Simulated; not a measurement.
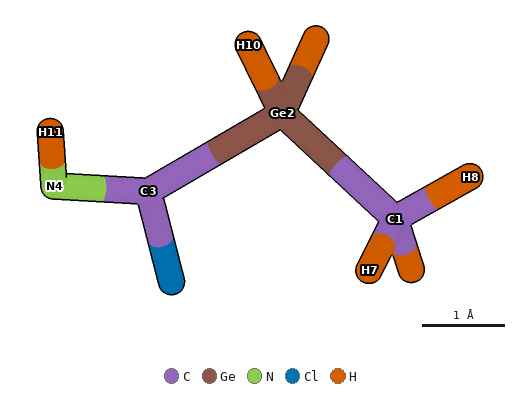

**Figure 1.** The input geometry (stick view, seen at a tilt; atoms are numbered from 1 in the order of the input). Sticks mark near contacts. Bond lengths as drawn: C–Cl 1.76 Å, C–Ge 1.94 to 1.98 Å, C–H 1.09 Å, C–N 1.25 Å, Ge–H 1.54 Å and H–N 1.02 Å.

# C$_{2}$H$_{6}$ClGeN: molecular dynamics (part 1 of 2)

The run: molecular dynamics of C$_{2}$H$_{6}$ClGeN, SMILES [CH3][GeH2][C](=N)Cl. Method and program: RKS PBE-d4/def2-SVP.

The geometry comes from this level: PBE0-D4/def2-TZVP. Figures and captions count atoms from 1; the log counts them from 0 in places.

The program's output:
```
Functional definition: PBE
  name "PBE"
  cite "Perdew, Burke & Ernzerhof, Phys. Rev. Lett. 77, 3865 (1996) doi:10.1103/PhysRevLett.77.3865"
  parent pbe
  parameter kappa = 0.804
  parameter beta = 0.06672455060314922
  exchange = pbe_x(kappa = kappa, mu = beta*pi^2/3)
  correlation = pbe_c(beta = beta)
1382 factors; their error is unknown
mean field evaluation 1: about -72656.3272 eV, gradient 7.8e1 eV
mean field evaluation 2: about -72601.6158 eV, gradient 1.5e2 eV
mean field evaluation 4: about -72669.3629 eV, gradient 1.9e1 eV
mean field evaluation 8: about -72670.1210 eV, gradient 1.3e-1 eV
mean field evaluation 16: about -72670.0404 eV, gradient 1.4e-3 eV
mean field -72670.04044997 eV, -2670.5747290139 hartree, gradient 6.7e-5 eV, S^2 0.000000; 0 other end points of the search recorded, 0 dependent functions left out
the calculation of the forces begins
reference -72670.04048656 eV, -2670.5747303583 hartree; 37, 37 occupied and 85, 85 virtual orbitals, 1382 factors
md step     0: t =     0.00 fs  T =   500.0 K  F+E_penalty+E_count = -72670.30245639 eV  E_kin = 0.581670 eV  conserved = -72669.72078639 eV  (29 SCF iters)
these checks for a lower state are left out or cut short: starts, cluster_reference, orbital_swaps, neighbouring_geometries, increment
1382 factors; their error is unknown
mean field -72669.97172774 eV, -2670.5722035184 hartree, gradient 1.7e-5 eV, S^2 0.000000; 0 other end points of the search recorded, 0 dependent functions left out
[... from here on the field's lines of each further geometry are left out, up to the last ...]
md step     1: t =     1.00 fs  T =   445.4 K  F+E_penalty+E_count = -72670.23390971 eV  E_kin = 0.518154 eV  conserved = -72669.71575726 eV  (30 SCF iters, 3 dispersion substeps)
md step     2: t =     2.00 fs  T =   373.6 K  F+E_penalty+E_count = -72670.14464553 eV  E_kin = 0.434605 eV  conserved = -72669.71005405 eV  (31 SCF iters, 3 dispersion substeps)
md step     3: t =     3.00 fs  T =   345.9 K  F+E_penalty+E_count = -72670.11463282 eV  E_kin = 0.402394 eV  conserved = -72669.71228257 eV  (31 SCF iters, 3 dispersion substeps)
md step     4: t =     4.00 fs  T =   344.2 K  F+E_penalty+E_count = -72670.11664227 eV  E_kin = 0.400438 eV  conserved = -72669.71630212 eV  (31 SCF iters, 3 dispersion substeps)
md step     5: t =     5.00 fs  T =   323.1 K  F+E_penalty+E_count = -72670.09153207 eV  E_kin = 0.375864 eV  conserved = -72669.71584222 eV  (30 SCF iters, 3 dispersion substeps)
md step     6: t =     6.00 fs  T =   281.6 K  F+E_penalty+E_count = -72670.04031916 eV  E_kin = 0.327596 eV  conserved = -72669.71299200 eV  (31 SCF iters, 3 dispersion substeps)
md step     7: t =     7.00 fs  T =   252.8 K  F+E_penalty+E_count = -72670.00429563 eV  E_kin = 0.294054 eV  conserved = -72669.71062087 eV  (32 SCF iters, 3 dispersion substeps)
md step     8: t =     8.00 fs  T =   266.0 K  F+E_penalty+E_count = -72670.01963407 eV  E_kin = 0.309428 eV  conserved = -72669.71072148 eV  (32 SCF iters, 3 dispersion substeps)
md step     9: t =     9.00 fs  T =   318.0 K  F+E_penalty+E_count = -72670.08355349 eV  E_kin = 0.369939 eV  conserved = -72669.71431665 eV  (33 SCF iters, 3 dispersion substeps)
md step    10: t =    10.00 fs  T =   364.5 K  F+E_penalty+E_count = -72670.14179724 eV  E_kin = 0.423998 eV  conserved = -72669.71874716 eV  (32 SCF iters, 3 dispersion substeps)
md step    11: t =    11.00 fs  T =   356.1 K  F+E_penalty+E_count = -72670.13158028 eV  E_kin = 0.414250 eV  conserved = -72669.71856190 eV  (31 SCF iters, 3 dispersion substeps)
md step    12: t =    12.00 fs  T =   301.9 K  F+E_penalty+E_count = -72670.06170241 eV  E_kin = 0.351260 eV  conserved = -72669.71195570 eV  (31 SCF iters, 3 dispersion substeps)
md step    13: t =    13.00 fs  T =   277.3 K  F+E_penalty+E_count = -72670.02870621 eV  E_kin = 0.322537 eV  conserved = -72669.70795701 eV  (31 SCF iters, 3 dispersion substeps)
md step    14: t =    14.00 fs  T =   323.2 K  F+E_penalty+E_count = -72670.08737655 eV  E_kin = 0.376001 eV  conserved = -72669.71347932 eV  (31 SCF iters, 3 dispersion substeps)
md step    15: t =    15.00 fs  T =   382.0 K  F+E_penalty+E_count = -72670.16121817 eV  E_kin = 0.444414 eV  conserved = -72669.71930741 eV  (31 SCF iters, 3 dispersion substeps)
md step    16: t =    16.00 fs  T =   383.6 K  F+E_penalty+E_count = -72670.16190784 eV  E_kin = 0.446210 eV  conserved = -72669.71865866 eV  (30 SCF iters, 3 dispersion substeps)
md step    17: t =    17.00 fs  T =   328.8 K  F+E_penalty+E_count = -72670.09302940 eV  E_kin = 0.382482 eV  conserved = -72669.71395321 eV  (31 SCF iters, 3 dispersion substeps)
md step    18: t =    18.00 fs  T =   272.0 K  F+E_penalty+E_count = -72670.02266092 eV  E_kin = 0.316403 eV  conserved = -72669.71006413 eV  (30 SCF iters, 3 dispersion substeps)
md step    19: t =    19.00 fs  T =   260.1 K  F+E_penalty+E_count = -72670.00870544 eV  E_kin = 0.302624 eV  conserved = -72669.71027020 eV  (32 SCF iters, 3 dispersion substeps)
the calculation of the forces begins
reference -72669.78889933 eV, -2670.5654846982 hartree; 37, 37 occupied and 85, 85 virtual orbitals, 1382 factors
1382 factors; their error is unknown
mean field evaluation 192: about -72669.8677 eV, gradient 1.4e-1 eV
mean field -72669.78886252 eV, -2670.5654833457 hartree, gradient 2.0e-5 eV, S^2 0.000000; 1 other end points of the search recorded, 0 dependent functions left out
the calculation of the forces begins
reference -72669.78889933 eV, -2670.5654846982 hartree; 37, 37 occupied and 85, 85 virtual orbitals, 1382 factors
md step    20: t =    20.00 fs  T =   292.0 K  F+E_penalty+E_count = -72670.04867195 eV  E_kin = 0.339658 eV  conserved = -72669.71363245 eV  (30 SCF iters, 3 dispersion substeps)
```

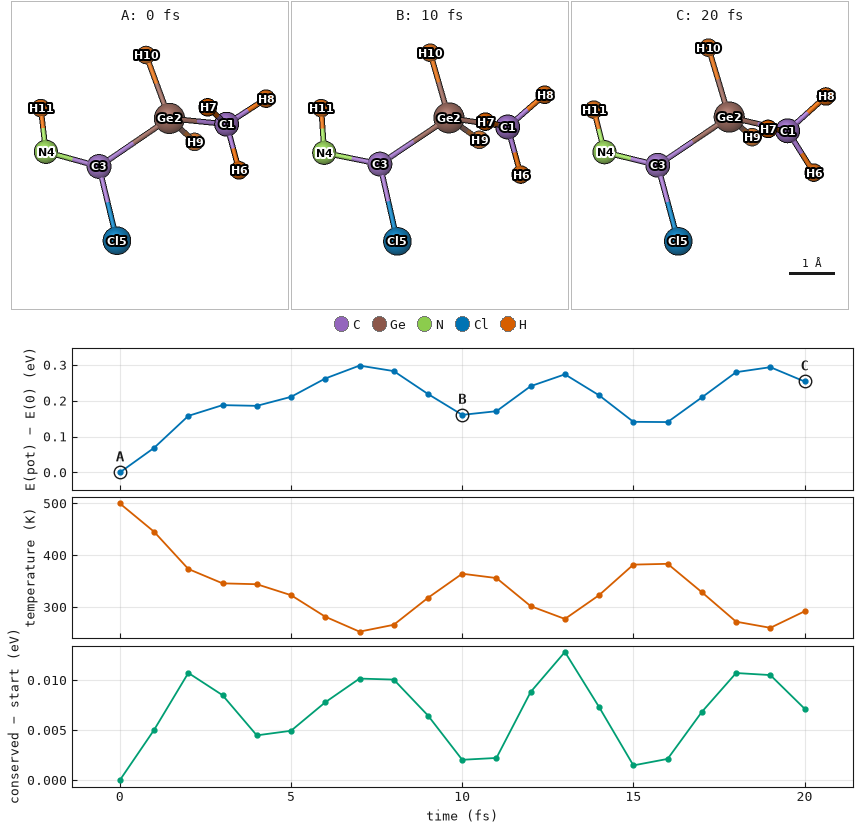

**Figure 2.** Frames of the molecular dynamics (ball-and-stick, seen at a tilt) above the curves, on which the letters mark them. The trajectory kept here has 21 frames over 20 fs. The temperature starts at 500 K, ranges from 253 to 500 K and averages 322 K over the second half. The potential energy ends 0.254 eV above its first value. The conserved quantity stays within 0.013 eV. After an unweighted best fit of the last frame on the first, the root-mean-square displacement is 0.22 Å, and H6 has moved furthest (0.41 Å).

```
Total energy: -72670.04870875 eV, -2670.5750325185 hartree
Atom 0 at    -1.171176     0.409972    -1.185097 Å, force    -1.396529    -0.500373    -1.726876 eV/Å
Atom 1 at     0.122669    -0.751479    -0.272086 Å, force    -1.192913     0.019808     0.977665 eV/Å
Atom 2 at     1.071874     0.431604     1.059730 Å, force     0.049097    -0.671064    -1.324552 eV/Å
Atom 3 at     1.419746     0.176711     2.225410 Å, force     0.581705     0.701002     1.179054 eV/Å
Atom 4 at     1.717090     1.926325     0.251342 Å, force    -0.240225    -0.192125     0.199510 eV/Å
Atom 5 at    -0.682623     0.963456    -2.043674 Å, force    -0.105470     0.018357     0.932314 eV/Å
Atom 6 at    -1.724134     1.073949    -0.484678 Å, force     0.443084     0.142162    -0.093628 eV/Å
Atom 7 at    -2.026549    -0.140906    -1.752254 Å, force     1.144714     0.216440     0.891021 eV/Å
Atom 8 at     1.122654    -1.332168    -1.246688 Å, force     0.484323    -0.240879    -0.352944 eV/Å
Atom 9 at    -0.603183    -1.957487     0.569608 Å, force     0.529084     0.825075    -0.504303 eV/Å
Atom 10 at     1.088778    -0.694830     2.643810 Å, force    -0.296868    -0.318402    -0.177261 eV/Å
Dipole moment:    -0.349979    -0.376932    -0.168175 e Å
```

Trajectory as extended XYZ (Å, eV, eV/Å), 21 frames, from step=0 to step=20:
```
11
Properties=species:S:1:pos:R:3:forces:R:3 step=0 time_fs=0.0 energy=-72670.30246 temperature=500.0
C    -1.2751    0.3213   -1.1234    0.2118  -0.1914   0.1046
Ge    0.1341   -0.7223   -0.2835    0.0629   0.0441   0.0282
C     1.1148    0.4147    1.0064   -0.2317  -0.0789  -0.7525
N     1.3239    0.2451    2.2276    0.3978   0.2452   1.0531
Cl    1.7569    1.8782    0.2640    0.1579   0.4451  -0.3422
H    -0.8377    1.1812   -1.6311    0.2428   0.4487  -0.2449
H    -1.9813    0.6753   -0.3720   -0.3637   0.1814   0.3931
H    -1.8099   -0.2876   -1.8531   -0.2868  -0.3066  -0.3820
H     1.1518   -1.2388   -1.3120    0.1384  -0.0918  -0.1775
H    -0.4197   -1.8951    0.5501   -0.0979  -0.1904   0.1086
H     0.9077   -0.6291    2.5477   -0.2314  -0.5054   0.2117
11
Properties=species:S:1:pos:R:3:forces:R:3 step=1 time_fs=1.0 energy=-72670.23391 temperature=445.4
C    -1.2737    0.3235   -1.1315    0.8011   0.2218   1.3695
Ge    0.1346   -0.7234   -0.2829   -0.4449  -0.1815   0.4267
C     1.1060    0.4117    1.0117   -0.1493   0.1436  -1.2897
N     1.3320    0.2449    2.2236    0.0892  -0.5068   1.7322
Cl    1.7554    1.8809    0.2638    0.0957   0.3502  -0.3333
H    -0.8210    1.1706   -1.6173    0.4498   0.7651  -0.6311
H    -1.9506    0.7150   -0.3728   -0.4405   0.0899   0.4121
H    -1.7982   -0.2849   -1.8173   -0.9797  -0.9550  -1.2728
H     1.1293   -1.2349   -1.3122    0.3505  -0.2046  -0.3287
H    -0.4531   -1.9152    0.5633    0.1276   0.1872  -0.1563
H     0.8968   -0.6429    2.5386    0.1004   0.0901   0.0715
11
Properties=species:S:1:pos:R:3:forces:R:3 step=2 time_fs=2.0 energy=-72670.14465 temperature=373.6
C    -1.2716    0.3258   -1.1386    1.0869   0.6727   2.1507
Ge    0.1350   -0.7246   -0.2822   -0.8657  -0.3690   0.7203
C     1.0971    0.4088    1.0160   -0.0417   0.3398  -1.6431
N     1.3401    0.2443    2.2207   -0.1930  -1.1107   2.1854
Cl    1.7540    1.8837    0.2635    0.0328   0.2561  -0.3214
H    -0.8000    1.1674   -1.6096    0.4886   0.7723  -0.8333
H    -1.9242    0.7555   -0.3696   -0.3761  -0.0860   0.2532
H    -1.7959   -0.2913   -1.7937   -1.3500  -1.2411  -1.6905
H     1.1101   -1.2329   -1.3156    0.5074  -0.2894  -0.4315
H    -0.4852   -1.9335    0.5750    0.3241   0.4860  -0.3647
H     0.8870   -0.6558    2.5303    0.3866   0.5692  -0.0252
11
Properties=species:S:1:pos:R:3:forces:R:3 step=3 time_fs=3.0 energy=-72670.11463 temperature=345.9
C    -1.2687    0.3287   -1.1439    0.9166   0.8243   2.0715
Ge    0.1353   -0.7258   -0.2814   -1.1555  -0.5256   0.8598
C     1.0882    0.4062    1.0190    0.1151   0.5103  -1.7520
N     1.3480    0.2429    2.2194   -0.3951  -1.4244   2.3056
Cl    1.7525    1.8865    0.2631   -0.0314   0.1611  -0.3052
H    -0.7743    1.1716   -1.6098    0.3182   0.4487  -0.8242
H    -1.9014    0.7952   -0.3641   -0.2473  -0.3065  -0.0031
H    -1.8066   -0.3095   -1.7863   -1.1254  -0.8454  -1.3649
H     1.0957   -1.2337   -1.3231    0.5764  -0.3268  -0.4494
H    -0.5143   -1.9472    0.5832    0.4768   0.6896  -0.5053
H     0.8808   -0.6633    2.5217    0.5515   0.7947  -0.0328
11
Properties=species:S:1:pos:R:3:forces:R:3 step=4 time_fs=4.0 energy=-72670.11664 temperature=344.2
C    -1.2650    0.3322   -1.1476    0.4820   0.6893   1.3995
Ge    0.1355   -0.7271   -0.2805   -1.3044  -0.6603   0.8282
C     1.0794    0.4039    1.0205    0.3330   0.6567  -1.6054
N     1.3557    0.2405    2.2197   -0.5026  -1.4129   2.0755
Cl    1.7511    1.8894    0.2627   -0.0964   0.0646  -0.2838
H    -0.7456    1.1801   -1.6180    0.0069  -0.0549  -0.6679
H    -1.8809    0.8320   -0.3585   -0.1277  -0.5133  -0.2588
H    -1.8280   -0.3359   -1.7919   -0.4870   0.0073  -0.5939
H     1.0869   -1.2376   -1.3349    0.5472  -0.3085  -0.3670
H    -0.5388   -1.9542    0.5865    0.5809   0.7998  -0.5800
H     0.8800   -0.6632    2.5127    0.5682   0.7320   0.0537
11
Properties=species:S:1:pos:R:3:forces:R:3 step=5 time_fs=5.0 energy=-72670.09153 temperature=323.1
C    -1.2609    0.3363   -1.1502    0.0977   0.4923   0.6283
Ge    0.1355   -0.7284   -0.2795   -1.3301  -0.7687   0.6435
C     1.0709    0.4022    1.0208    0.6058   0.7783  -1.2429
N     1.3631    0.2372    2.2214   -0.5129  -1.0937   1.5471
Cl    1.7496    1.8923    0.2621   -0.1614  -0.0326  -0.2568
H    -0.7168    1.1881   -1.6325   -0.3296  -0.5421  -0.4584
H    -1.8617    0.8638   -0.3554   -0.0594  -0.6583  -0.4418
H    -1.8540   -0.3622   -1.8032    0.1821   0.8453   0.1529
H     1.0834   -1.2444   -1.3503    0.4361  -0.2415  -0.1980
H    -0.5577   -1.9537    0.5843    0.6355   0.8228  -0.5934
H     0.8845   -0.6561    2.5043    0.4362   0.3981   0.2195
11
Properties=species:S:1:pos:R:3:forces:R:3 step=6 time_fs=6.0 energy=-72670.04032 temperature=281.6
C    -1.2568    0.3407   -1.1522   -0.0943   0.3324   0.0130
Ge    0.1353   -0.7299   -0.2784   -1.2625  -0.8298   0.3484
C     1.0628    0.4012    1.0200    0.9098   0.8681  -0.7388
N     1.3701    0.2331    2.2241   -0.4403  -0.5413   0.8263
Cl    1.7481    1.8952    0.2615   -0.2239  -0.1277  -0.2242
H    -0.6911    1.1908   -1.6514   -0.5995  -0.8824  -0.2666
H    -1.8430    0.8894   -0.3566   -0.0574  -0.7120  -0.5134
H    -1.8783   -0.3804   -1.8131    0.6647   1.4071   0.6520
H     1.0840   -1.2536   -1.3675    0.2779  -0.1436   0.0211
H    -0.5706   -1.9452    0.5764    0.6386   0.7614  -0.5477
H     0.8933   -0.6452    2.4980    0.1870  -0.1323   0.4299
11
Properties=species:S:1:pos:R:3:forces:R:3 step=7 time_fs=7.0 energy=-72670.00430 temperature=252.8
C    -1.2527    0.3455   -1.1543   -0.1025   0.1856  -0.4038
Ge    0.1349   -0.7315   -0.2773   -1.1287  -0.8127  -0.0102
C     1.0555    0.4008    1.0187    1.2105   0.9140  -0.1797
N     1.3768    0.2287    2.2275   -0.3491   0.0679   0.0624
Cl    1.7466    1.8981    0.2608   -0.2808  -0.2162  -0.1863
H    -0.6712    1.1851   -1.6729   -0.7548  -1.0247  -0.1315
H    -1.8249    0.9081   -0.3626   -0.1194  -0.6620  -0.4613
H    -1.8963   -0.3851   -1.8167    0.9174   1.6520   0.8853
H     1.0872   -1.2642   -1.3845    0.1102  -0.0362   0.2472
H    -0.5773   -1.9294    0.5633    0.5860   0.6133  -0.4410
H     0.9038   -0.6355    2.4958   -0.0886  -0.6811   0.6189
```

Time and hardware: the run behind this (11 atoms in its input) took 27 s (wall time) on 4 threads of Arm Neoverse V2. The command was `dft run in.yaml --threads 4 --pin off --events-out ev --progress --plain --max-ram 10444MiB`. The host was shared, and the program was a development build.
